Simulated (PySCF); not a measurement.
# BHLYP/def2-TZVP run of KLi (SMILES [Li][K])

Aim: the vertical singlet–triplet gap of KLi at BHLYP/def2-TZVP, from 2 runs. Input form: a Python script.

Program for the calculation: PySCF 2.14.0.

4 further runs of the same task are left out: 4 set aside as unsound or not needed.

### Step 1. The structure to begin with

KLi has 2 atoms, charge 0, and is taken as a singlet. As SMILES, `[Li][K]`. The bond length is the measured one.

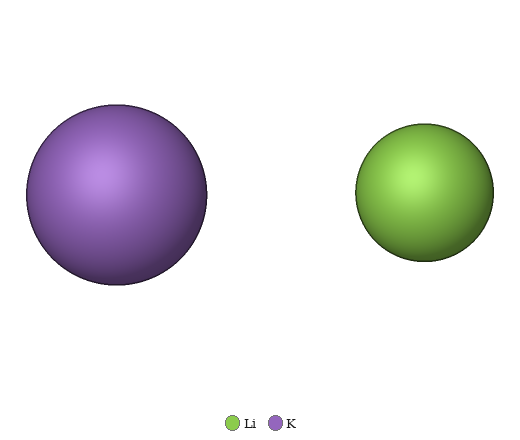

The structure, seen from a chosen angle (lithium green, potassium purple).

### Step 2. The energy at BHLYP/def2-TZVP

job.py reads:

```python
from pyscf import gto, dft

mol = gto.Mole()
mol.atom = '''
Li     0.000000     0.000000     0.000000
K      0.000000     0.000000     6.179404
'''
mol.basis = 'def2-tzvp'
mol.unit = 'bohr'
mol.verbose = 4
mol.spin = 0
mol.max_memory = 1860
mol.build()

myscf = dft.RKS(mol, xc='bhandhlyp')
myscf.conv_tol = 1e-10
myscf.grids.level = 5
myscf.kernel()
if not myscf.converged:
    myscf = myscf.newton().run(myscf.mo_coeff, myscf.mo_occ)

etot = myscf.e_tot
print('E = %.10f Eh' % etot)
```

Launch:

```bash
$ OMP_NUM_THREADS=1 python job.py
```

Output:

```text
PySCF version 2.14.0

[INPUT] num. atoms = 2
[INPUT] num. electrons = 22
[INPUT] charge = 0
[INPUT] spin (= nelec alpha-beta = 2S) = 0
[INPUT] symmetry False subgroup None
[INPUT] Mole.unit = bohr
[INPUT] Symbol           X                Y                Z      unit          X                Y                Z       unit  Magmom
[INPUT]  1 Li     0.000000000000   0.000000000000   0.000000000000 AA    0.000000000000   0.000000000000   0.000000000000 Bohr   0.0
[INPUT]  2 K      0.000000000000   0.000000000000   3.269999773868 AA    0.000000000000   0.000000000000   6.179404000000 Bohr   0.0

nuclear repulsion = 9.22419055300479
number of shells = 21
number of NR pGTOs = 85
number of NR cGTOs = 47
basis = def2-tzvp
ecp = {}

******** <class 'pyscf.dft.rks.RKS'> ********
method = RKS
initial guess = minao
damping factor = 0
level_shift factor = 0
DIIS = <class 'pyscf.scf.diis.CDIIS'>
diis_start_cycle = 1
diis_space = 8
diis_damp = 0
SCF conv_tol = 1e-10
SCF conv_tol_grad = None
SCF max_cycles = 50
direct_scf = True
direct_scf_tol = 1e-13
XC library pyscf.dft.libxc version 7.0.0
    S. Lehtola, C. Steigemann, M. J.T. Oliveira, and M. A.L. Marques.,  SoftwareX 7, 1–5 (2018)
XC functionals = bhandhlyp
    Defined through Gaussian implementation.
radial grids:
    Treutler-Ahlrichs [JCP 102, 346 (1995); DOI:10.1063/1.469408] (M4) radial grids

becke partition: Becke, JCP 88, 2547 (1988); DOI:10.1063/1.454033
pruning grids: <function nwchem_prune>
grids dens level: 5
symmetrized grids: False
atomic radii adjust function: <function treutler_atomic_radii_adjust>
small_rho_cutoff = 0
Set gradient conv threshold to 1e-05
Initial guess from minao.
tot grids = 84728
init E= -607.374840647864
  HOMO = -0.139111338683117  LUMO = -0.0524131012886198  gap/eV = 2.35918
cycle= 1 E= -607.42334400627  delta_E= -0.0485  |g|= 0.0697  |ddm|= 0.891
  HOMO = -0.129452708061825  LUMO = -0.0315904947750862  gap/eV = 2.66297
cycle= 2 E= -607.425132470193  delta_E= -0.00179  |g|= 0.0406  |ddm|= 0.247
  HOMO = -0.134959313768574  LUMO = -0.0303967958725853  gap/eV = 2.84529
cycle= 3 E= -607.425691569337  delta_E= -0.000559  |g|= 0.00376  |ddm|= 0.0594
  HOMO = -0.135134659467424  LUMO = -0.0298380727644716  gap/eV = 2.86527
cycle= 4 E= -607.425698922817  delta_E= -7.35e-06  |g|= 0.00123  |ddm|= 0.0114
  HOMO = -0.134796944826283  LUMO = -0.0297306981825507  gap/eV = 2.85900
cycle= 5 E= -607.425699756581  delta_E= -8.34e-07  |g|= 0.000268  |ddm|= 0.00362
  HOMO = -0.134722530688594  LUMO = -0.0297058851257379  gap/eV = 2.85765
cycle= 6 E= -607.425699802001  delta_E= -4.54e-08  |g|= 4.17e-05  |ddm|= 0.00109
  HOMO = -0.134719052661975  LUMO = -0.0297064237713531  gap/eV = 2.85754
cycle= 7 E= -607.42569980442  delta_E= -2.42e-09  |g|= 5.02e-06  |ddm|= 0.000342
  HOMO = -0.134719694439465  LUMO = -0.0297072466360238  gap/eV = 2.85753
cycle= 8 E= -607.425699804478  delta_E= -5.82e-11  |g|= 4.9e-07  |ddm|= 6.18e-05
  HOMO = -0.134719851916625  LUMO = -0.0297072798432616  gap/eV = 2.85754
Extra cycle  E= -607.425699804479  delta_E= -5.68e-13  |g|= 1.55e-07  |ddm|= 2.2e-06
converged SCF energy = -607.425699804479
E = -607.4256998045 Eh
```

It took 1.1 s on 1 thread of AMD EPYC 9R45 (Zen 5), shared host; peak memory 0.24 GiB.

### Step 3. The triplet at the same level

input.py reads:

```python
from pyscf import gto, dft

system = gto.Mole()
system.atom = '''
Li     0.000000     0.000000     0.000000
K      0.000000     0.000000     6.179404
'''
system.verbose = 4
system.spin = 2
system.basis = 'def2-tzvp'
system.unit = 'bohr'
system.max_memory = 1860
system.build()

mf = dft.UKS(system, xc='bhandhlyp')
mf.conv_tol = 1e-10
mf.grids.level = 5
mf.kernel()
if not mf.converged:
    mf = mf.newton().run(mf.mo_coeff, mf.mo_occ)

e_tot = mf.e_tot
print('Final energy', e_tot)
```

Launch:

```bash
$ OMP_NUM_THREADS=1 python input.py
```

Output:

```text
PySCF version 2.14.0

[INPUT] num. atoms = 2
[INPUT] num. electrons = 22
[INPUT] charge = 0
[INPUT] spin (= nelec alpha-beta = 2S) = 2
[INPUT] symmetry False subgroup None
[INPUT] Mole.unit = bohr
[INPUT] Symbol           X                Y                Z      unit          X                Y                Z       unit  Magmom
[INPUT]  1 Li     0.000000000000   0.000000000000   0.000000000000 AA    0.000000000000   0.000000000000   0.000000000000 Bohr   0.0
[INPUT]  2 K      0.000000000000   0.000000000000   3.269999773868 AA    0.000000000000   0.000000000000   6.179404000000 Bohr   0.0

nuclear repulsion = 9.22419055300479
number of shells = 21
number of NR pGTOs = 85
number of NR cGTOs = 47
basis = def2-tzvp
ecp = {}

******** <class 'pyscf.dft.uks.UKS'> ********
method = UKS
initial guess = minao
damping factor = 0
level_shift factor = 0
DIIS = <class 'pyscf.scf.diis.CDIIS'>
diis_start_cycle = 1
diis_space = 8
diis_damp = 0
SCF conv_tol = 1e-10
SCF conv_tol_grad = None
SCF max_cycles = 50
direct_scf = True
direct_scf_tol = 1e-13
number electrons alpha = 12  beta = 10
XC library pyscf.dft.libxc version 7.0.0
    S. Lehtola, C. Steigemann, M. J.T. Oliveira, and M. A.L. Marques.,  SoftwareX 7, 1–5 (2018)
XC functionals = bhandhlyp
    Defined through Gaussian implementation.
radial grids:
    Treutler-Ahlrichs [JCP 102, 346 (1995); DOI:10.1063/1.469408] (M4) radial grids

becke partition: Becke, JCP 88, 2547 (1988); DOI:10.1063/1.454033
pruning grids: <function nwchem_prune>
grids dens level: 5
symmetrized grids: False
atomic radii adjust function: <function treutler_atomic_radii_adjust>
small_rho_cutoff = 0
Set gradient conv threshold to 1e-05
tot grids = 84728
init E= -607.374840647864
[... the frontier-level lines of each cycle are left out ...]


cycle= 1 E= -607.3888608636  delta_E= -0.014  |g|= 0.0277  |ddm|= 1.26
cycle= 2 E= -607.391516694048  delta_E= -0.00266  |g|= 0.013  |ddm|= 0.471
cycle= 3 E= -607.391704618448  delta_E= -0.000188  |g|= 0.00356  |ddm|=  0.1
cycle= 4 E= -607.391740155626  delta_E= -3.55e-05  |g|= 0.000687  |ddm|= 0.0648
cycle= 5 E= -607.391742314547  delta_E= -2.16e-06  |g|= 0.000245  |ddm|= 0.0139
cycle= 6 E= -607.39174269795  delta_E= -3.83e-07  |g|= 0.000129  |ddm|= 0.00349
cycle= 7 E= -607.391742854381  delta_E= -1.56e-07  |g|= 3.15e-05  |ddm|= 0.0033
cycle= 8 E= -607.391742863429  delta_E= -9.05e-09  |g|= 7.52e-06  |ddm|= 0.000918
cycle= 9 E= -607.391742863742  delta_E= -3.13e-10  |g|= 2.27e-06  |ddm|= 0.000127
cycle= 10 E= -607.391742863775  delta_E= -3.25e-11  |g|= 3.54e-07  |ddm|= 4.36e-05
Extra cycle  E= -607.391742863776  delta_E= -9.09e-13  |g|= 1.82e-07  |ddm|= 7.13e-06
converged SCF energy = -607.391742863776  <S^2> = 2.0000519  2S+1 = 3.0000346
Final energy -607.3917428637756
```

It took 1.8 s on 1 thread of AMD EPYC 9R45 (Zen 5), shared host; peak memory 0.26 GiB.

### Step 4. What came out

Level: BHLYP/def2-TZVP.

```
                                        quantity          value
                           singlet: total energy  -607.42570 Eh
                          singlet: dipole moment         3.02 D
                            singlet: HOMO energy       -3.67 eV
                            singlet: LUMO energy       -0.81 eV
                          singlet: HOMO–LUMO gap        2.86 eV
                           triplet: total energy  -607.39174 Eh
                          triplet: dipole moment         0.13 D
     triplet: HOMO energy (highest over α and β)       -2.90 eV
      triplet: LUMO energy (lowest over α and β)       -1.70 eV
                                   triplet: ⟨S²⟩          2.000
vertical energy of the triplet above the singlet       0.924 eV
```

At this shape the triplet lies 0.92 eV (89.2 kJ/mol) above the singlet.
